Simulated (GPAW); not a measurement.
# The Ag L₃ edge of AgI beside the emission into the same level

AgI (space group F4̄3m, No. 216), a = 6.473 Å. Nearest to the absorbing atom are four I at 2.80 Å. The Ag L₃ edge was computed with PBE in GPAW, from dipole transitions into the empty bands. The core level stays filled, so the final states are those of the ground state. The lines are broadened by a Gaussian of 2.4 eV full width that widens to 3.5 eV at 25 eV.

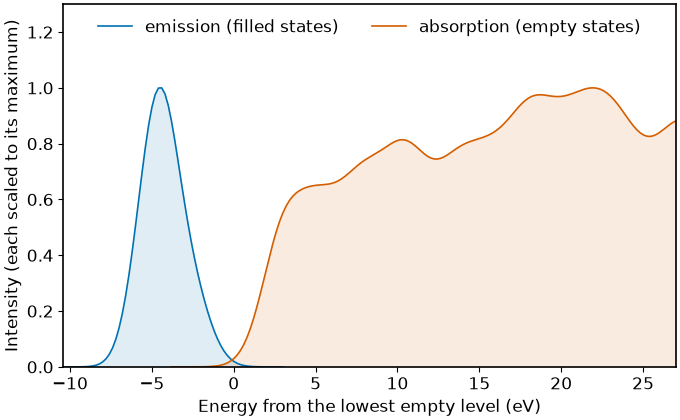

The emission is strongest 4.5 eV below the lowest empty level, the absorption 21.9 eV above it. Between them lies the band gap, 1.3 eV on the mesh used (too small, as usual with PBE). Both parts show the d and s character at the Ag atom: emission that of the filled bands, absorption that of the empty ones. Such bands belong to the neighbours as well. Only the L₃ part is shown: the L₂ edge isn't added. The missing core hole would change the absorption, in the first few eV most of all.

What the underlying runs cost (GPAW, PBE, AgI, 2 atoms, k-mesh 7×7×7, cutoff 500 eV), all on 4 MPI ranks of Arm Neoverse V2, shared host:

| run | spectrum's k-mesh | empty bands | wall time |
| --- | --- | --- | --- |
| SCF | – | – | 5.8 s |
| core-level spectrum | 6×6×6 | 44 | 10 s |
